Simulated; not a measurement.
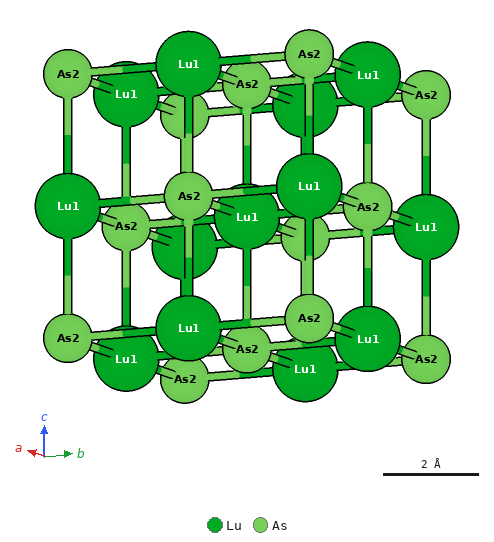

*The input geometry (ball-and-stick view of the cell 4 times as large as that of the calculation, set on its symmetry axes, seen at an oblique angle; atoms are numbered from 1 in the order of the input). An atom can appear more than once, as a periodic image.*

## LuAs: elastic-constant calculation (part 1 of 2)

System: LuAs (Fm-3m, 2 atoms in the cell).
Method: DFT, RPBE, plane waves, PAW, no spin polarisation.

The structure derives from a Materials Project entry. Figures and captions count atoms from 1; the log counts them from 0 in places.

### The program's output
```
Engine: dft, x86_64-unknown-linux-gnu
Pseudopotentials: kind: paw
Pseudopotential: Lu, paw, valence charge 25, recommended cutoff 680 eV (normal), Lu.paw
Pseudopotential: As, paw, valence charge 15, recommended cutoff 550 eV (normal), As.paw
Functional definition: RPBE
  parameter kappa = 0.804
  parameter beta = 0.06672455060314922
  exchange = rpbe_x(kappa = kappa, mu = beta*pi^2/3)
  correlation = pbe_c(beta = beta)
Crystal: 2 atoms, lattice volume = 45.725 Å³
Basis set: ecut = 680 eV, 1837 PW (Γ), exchange–correlation on 72×72×72 points (8 copies of the dense FFT grid, shifted against one another)
Bands: 24, of which v1, the nominal top of the filled ones, is band 20 counted from 1 (19 counted from 0)
Symmetry: 48 space group operations
Space group: Fm-3m (ITA 225), of the structure as read, at distance tolerance 3.6e-5 Å
k-points: 72 of 1728
Non-local potential: Lu, projectors of the file, l = 0: 3, l = 1: 3, l = 2: 2, l = 3: 3
Non-local potential: As, projectors of the file, l = 0: 2, l = 1: 2, l = 2: 3, l = 3: 1
PAW form: soft (Blöchl's): semilocal exchange-correlation on the pseudo side does not see the compensation charge
PAW frozen core: Lu, regenerated for the run's functional, and the local potential with it (the file was generated under x = pbe(κ = 0.804, μ = 0.2195149727645171), c = pbe(β = 0.06672455060314922))
PAW frozen core: As, regenerated for the run's functional, and the local potential with it (the file was generated under x = pbe(κ = 0.804, μ = 0.2195149727645171), c = pbe(β = 0.06672455060314922))
PAW one-centre angular grid: Lu, 590 points (default); XC on 96 Gauss nodes
PAW one-centre angular grid: As, 590 points (default); XC on 64 Gauss nodes
Initial density: superposition of atomic densities (chi_scale 0.1, normalization cell, long waves kept (reshape's long-wave potential 0.00 eV rms))
Initial wavefunctions: pseudopotential atomic-orbital guess
Functional: x = rpbe, c = pbe(β = 0.06672455060314922)
SCF iter   1: F=—  HF=-19625.554693 eV  |F-HF|=—  |Δ(HF+E_count)|=         —  Δρ=5.93e-2  dr2=1.61e0  ethr=3.10e-3  ⟨swp⟩=5.7  Hψ=8280  notcnv=0
preconditioner: auto → none  [insulator: Δε(μ)=0.141 eV  Ē_g=19.404 eV  σ=0.050 eV  W_gap=0.57  n_scr=14 (ndim 16)  ℏωp=33.9 eV  f_vac=0.000  D(μ)=0.27/eV (n_scr^D=0)  ε∞_Penn≈4.0]
SCF iter   2: F=—  HF=-19625.036456 eV  |F-HF|=—  |Δ(HF+E_count)|=   5.18e-1  Δρ=3.00e-2  dr2=2.44e-1  ethr=3.10e-3  ⟨swp⟩=4.1  Hψ=4062  notcnv=0
SCF iter   3: F=—  HF=-19624.967272 eV  |F-HF|=—  |Δ(HF+E_count)|=   6.92e-2  Δρ=1.64e-2  dr2=7.46e-2  ethr=6.10e-4  ⟨swp⟩=3.5  Hψ=3469  notcnv=0
SCF iter   4: F=—  HF=-19624.946329 eV  |F-HF|=—  |Δ(HF+E_count)|=   2.09e-2  Δρ=3.77e-3  dr2=3.42e-3  ethr=1.87e-4  ⟨swp⟩=3.9  Hψ=3784  notcnv=0
SCF iter   5: F=—  HF=-19624.945079 eV  |F-HF|=—  |Δ(HF+E_count)|=   1.25e-3  Δρ=6.41e-4  dr2=8.56e-5  ethr=8.55e-6  ⟨swp⟩=2.2  Hψ=3717  notcnv=0
SCF iter   6: F=—  HF=-19624.945216 eV  |F-HF|=—  |Δ(HF+E_count)|=   1.37e-4  Δρ=2.17e-4  dr2=7.48e-6  ethr=2.14e-7  ⟨swp⟩=2.4  Hψ=3402  notcnv=0
SCF iter   7: F=—  HF=-19624.945215 eV  |F-HF|=—  |Δ(HF+E_count)|=   8.70e-7  Δρ=3.28e-5  dr2=1.91e-7  ethr=1.87e-8  ⟨swp⟩=2.0  Hψ=3208  notcnv=0
SCF iter   8: F=—  HF=-19624.945221 eV  |F-HF|=—  |Δ(HF+E_count)|=   6.00e-6  Δρ=5.34e-6  dr2=5.25e-9  ethr=4.79e-10  ⟨swp⟩=2.1  Hψ=3262  notcnv=0
SCF iter   9: F=—  HF=-19624.945221 eV  |F-HF|=—  |Δ(HF+E_count)|=   3.19e-9  Δρ=7.67e-7  dr2=1.55e-10  ethr=1.31e-11  ⟨swp⟩=2.2  Hψ=3220  notcnv=0
SCF iter  10: F=—  HF=-19624.945221 eV  |F-HF|=—  |Δ(HF+E_count)|=  9.46e-11  Δρ=6.32e-8  dr2=1.10e-12  ethr=3.88e-13 (applied; sched 1.00e-12)  ⟨swp⟩=2.3  Hψ=3259  notcnv=0
SCF iter  11: F=-19624.945221 eV  HF=-19624.945221 eV  |F-HF|=3.64e-12  |Δ(HF+E_count)|=  3.64e-12  Δρ=6.71e-9  dr2=1.24e-14  ethr=1.00e-12  ⟨swp⟩=7.0  Hψ=9653  notcnv=0
SCF 1 converged in 11 iterations: F = -19624.945221 eV  dr2 = 1.24e-14
  greatest PAW one-centre occupation: 0.994 electrons in one spin orbital (limit 2), on the As atom at site 1 (counted from 0), in its partial waves of l = 2
Crystal: 2 atoms, lattice volume = 45.451 Å³
Basis set: ecut = 680 eV, 1835 PW (Γ), exchange–correlation on 72×72×72 points (8 copies of the dense FFT grid, shifted against one another)
Symmetry: 16 space group operations
k-points: 163 of 1728
Initial density: handed on by an earlier stage of this run
Initial wavefunctions: those handed on with the density
iter 1 solved again at ethr=8.22e-7 eV; its pass at ethr=3.10e-3 eV (dr2=3.29e-4 eV) is discarded
SCF iter   1: F=—  HF=-19624.938640 eV  |F-HF|=—  |Δ(HF+E_count)|=         —  Δρ=7.68e-4  dr2=3.89e-4  ethr=8.22e-7  ⟨swp⟩=2.7  Hψ=27310  notcnv=0
preconditioner: auto → none  [metal: Δε(μ)=0.094 eV  Ē_g=13.056 eV  σ=0.050 eV  W_gap=0.37  n_scr=14 (ndim 16)  ℏωp=29.1 eV  f_vac=0.000  D(μ)=0.23/eV (n_scr^D=0)]
SCF iter   2: F=—  HF=-19624.938525 eV  |F-HF|=—  |Δ(HF+E_count)|=   1.15e-4  Δρ=4.34e-4  dr2=1.08e-4  ethr=8.22e-7  ⟨swp⟩=2.1  Hψ=5526  notcnv=0
SCF iter   3: F=—  HF=-19624.938481 eV  |F-HF|=—  |Δ(HF+E_count)|=   4.42e-5  Δρ=9.02e-5  dr2=3.65e-6  ethr=2.69e-7  ⟨swp⟩=2.0  Hψ=5982  notcnv=0
SCF iter   4: F=—  HF=-19624.938478 eV  |F-HF|=—  |Δ(HF+E_count)|=   2.64e-6  Δρ=4.92e-5  dr2=5.91e-7  ethr=9.11e-9  ⟨swp⟩=2.3  Hψ=7283  notcnv=0
SCF iter   5: F=—  HF=-19624.938478 eV  |F-HF|=—  |Δ(HF+E_count)|=   1.39e-7  Δρ=1.66e-5  dr2=6.12e-8  ethr=1.48e-9  ⟨swp⟩=2.0  Hψ=7480  notcnv=0
SCF iter   6: F=—  HF=-19624.938478 eV  |F-HF|=—  |Δ(HF+E_count)|=   8.31e-9  Δρ=2.08e-6  dr2=9.78e-10  ethr=1.53e-10  ⟨swp⟩=2.1  Hψ=6381  notcnv=0
SCF iter   7: F=—  HF=-19624.938478 eV  |F-HF|=—  |Δ(HF+E_count)|=   1.48e-9  Δρ=5.43e-7  dr2=4.36e-11  ethr=2.45e-12  ⟨swp⟩=2.0  Hψ=7113  notcnv=0
SCF iter   8: F=—  HF=-19624.938478 eV  |F-HF|=—  |Δ(HF+E_count)|=  4.00e-11  Δρ=1.10e-7  dr2=3.56e-12  ethr=1.09e-13 (applied; sched 1.00e-12)  ⟨swp⟩=2.4  Hψ=7587  notcnv=0
SCF iter   9: F=—  HF=-19624.938478 eV  |F-HF|=—  |Δ(HF+E_count)|=  3.64e-12  Δρ=3.92e-8  dr2=3.92e-13  ethr=8.91e-15 (applied; sched 1.00e-12)  ⟨swp⟩=2.5  Hψ=7198  notcnv=0
SCF iter  10: F=-19624.938478 eV  HF=-19624.938478 eV  |F-HF|=3.64e-12  |Δ(HF+E_count)|=  7.28e-12  Δρ=9.67e-9  dr2=2.01e-14  ethr=1.00e-12  ⟨swp⟩=5.7  Hψ=17517  notcnv=0
SCF 2 converged in 10 iterations: F = -19624.938478 eV  dr2 = 2.01e-14
Crystal: 2 atoms, lattice volume = 45.999 Å³
Basis set: ecut = 680 eV, 1853 PW (Γ), exchange–correlation on 72×72×72 points (8 copies of the dense FFT grid, shifted against one another)
iter 1 solved again at ethr=7.80e-10 eV; its pass at ethr=3.10e-3 eV (dr2=3.12e-7 eV) is discarded
SCF iter   1: F=—  HF=-19624.949851 eV  |F-HF|=—  |Δ(HF+E_count)|=         —  Δρ=2.55e-5  dr2=2.37e-7  ethr=7.80e-10  ⟨swp⟩=3.2  Hψ=24648  notcnv=0
preconditioner: auto → none  [metal: Δε(μ)=0.130 eV  Ē_g=13.037 eV  σ=0.050 eV  W_gap=0.43  n_scr=14 (ndim 16)  ℏωp=29.0 eV  f_vac=0.000  D(μ)=0.25/eV (n_scr^D=0)]
SCF iter   2: F=—  HF=-19624.949851 eV  |F-HF|=—  |Δ(HF+E_count)|=   6.15e-7  Δρ=1.48e-5  dr2=7.43e-8  ethr=5.94e-10  ⟨swp⟩=2.1  Hψ=5117  notcnv=0
SCF iter   3: F=—  HF=-19624.949852 eV  |F-HF|=—  |Δ(HF+E_count)|=   6.10e-7  Δρ=6.30e-6  dr2=8.47e-9  ethr=1.86e-10  ⟨swp⟩=2.0  Hψ=5725  notcnv=0
SCF iter   4: F=—  HF=-19624.949852 eV  |F-HF|=—  |Δ(HF+E_count)|=   7.62e-8  Δρ=1.88e-6  dr2=2.89e-10  ethr=2.12e-11  ⟨swp⟩=2.0  Hψ=7037  notcnv=0
SCF iter   5: F=—  HF=-19624.949852 eV  |F-HF|=—  |Δ(HF+E_count)|=   1.52e-8  Δρ=6.29e-7  dr2=4.31e-11  ethr=7.24e-13 (applied; sched 1.00e-12)  ⟨swp⟩=3.0  Hψ=5991  notcnv=0
SCF iter   6: F=—  HF=-19624.949852 eV  |F-HF|=—  |Δ(HF+E_count)|=   1.79e-9  Δρ=5.17e-8  dr2=4.22e-13  ethr=1.08e-13 (applied; sched 1.00e-12)  ⟨swp⟩=2.1  Hψ=6710  notcnv=0
SCF iter   7: F=-19624.949852 eV  HF=-19624.949852 eV  |F-HF|=3.64e-12  |Δ(HF+E_count)|=    0.00e0  Δρ=1.06e-8  dr2=1.42e-14  ethr=1.00e-12  ⟨swp⟩=5.9  Hψ=18707  notcnv=0
SCF 3 converged in 7 iterations: F = -19624.949852 eV  dr2 = 1.42e-14
Crystal: 2 atoms, lattice volume = 45.862 Å³
SCF iter   1: F=—  HF=-19624.947792 eV  |F-HF|=—  |Δ(HF+E_count)|=         —  Δρ=5.68e-6  dr2=1.90e-10  ethr=1.00e-12  ⟨swp⟩=13.0  Hψ=33835  notcnv=0
preconditioner: auto → none  [metal: Δε(μ)=0.136 eV  Ē_g=13.041 eV  σ=0.050 eV  W_gap=0.44  n_scr=14 (ndim 16)  ℏωp=29.0 eV  f_vac=0.000  D(μ)=0.24/eV (n_scr^D=0)]
SCF iter   2: F=—  HF=-19624.947792 eV  |F-HF|=—  |Δ(HF+E_count)|=   1.32e-7  Δρ=3.97e-6  dr2=9.28e-11  ethr=4.74e-13 (applied; sched 1.00e-12)  ⟨swp⟩=1.2  Hψ=5266  notcnv=0
SCF iter   3: F=—  HF=-19624.947792 eV  |F-HF|=—  |Δ(HF+E_count)|=   1.26e-7  Δρ=3.36e-7  dr2=1.76e-11  ethr=2.32e-13 (applied; sched 1.00e-12)  ⟨swp⟩=2.0  Hψ=6520  notcnv=0
SCF iter   4: F=—  HF=-19624.947792 eV  |F-HF|=—  |Δ(HF+E_count)|=  3.82e-10  Δρ=2.71e-8  dr2=1.52e-13  ethr=4.41e-14 (applied; sched 1.00e-12)  ⟨swp⟩=2.0  Hψ=6320  notcnv=0
SCF iter   5: F=-19624.947792 eV  HF=-19624.947792 eV  |F-HF|=0.00e0  |Δ(HF+E_count)|=    0.00e0  Δρ=5.27e-9  dr2=5.78e-15  ethr=1.00e-12  ⟨swp⟩=5.9  Hψ=19128  notcnv=0
SCF 4 converged in 5 iterations: F = -19624.947792 eV  dr2 = 5.78e-15
Crystal: 2 atoms, lattice volume = 45.588 Å³
SCF iter   1: F=—  HF=-19624.942124 eV  |F-HF|=—  |Δ(HF+E_count)|=         —  Δρ=2.50e-6  dr2=3.77e-11  ethr=1.00e-12  ⟨swp⟩=13.1  Hψ=34390  notcnv=0
preconditioner: auto → none  [metal: Δε(μ)=0.007 eV  Ē_g=13.049 eV  σ=0.050 eV  W_gap=0.03  n_scr=14 (ndim 16)  ℏωp=29.1 eV  f_vac=0.000  D(μ)=0.24/eV (n_scr^D=0)]
SCF iter   2: F=—  HF=-19624.942124 eV  |F-HF|=—  |Δ(HF+E_count)|=   2.41e-8  Δρ=1.75e-6  dr2=1.85e-11  ethr=9.43e-14 (applied; sched 1.00e-12)  ⟨swp⟩=1.9  Hψ=6519  notcnv=0
SCF iter   3: F=—  HF=-19624.942124 eV  |F-HF|=—  |Δ(HF+E_count)|=   2.32e-8  Δρ=5.28e-8  dr2=5.19e-13  ethr=4.62e-14 (applied; sched 1.00e-12)  ⟨swp⟩=2.4  Hψ=6077  notcnv=0
SCF iter   4: F=-19624.942124 eV  HF=-19624.942124 eV  |F-HF|=1.46e-11  |Δ(HF+E_count)|=  3.64e-12  Δρ=1.26e-8  dr2=1.02e-14  ethr=1.00e-12  ⟨swp⟩=5.9  Hψ=19349  notcnv=0
SCF 5 converged in 4 iterations: F = -19624.942124 eV  dr2 = 1.02e-14
Symmetry: 8 space group operations
k-points: 280 of 1728
iter 1 solved again at ethr=6.35e-8 eV; its pass at ethr=3.10e-3 eV (dr2=2.54e-5 eV) is discarded
```

Timing: the run behind this (2 atoms in its input) took 74 s of wall time on one thread of AMD EPYC 9R45 (Zen 5), with a peak memory of 0.81 GiB. Command: `dft run input.yaml --threads 1 --pin off --max-ram 2560MiB --backend cpu --events-out ev --progress --plain --runs-dir out`. The host was shared with other jobs. The program was a development build.
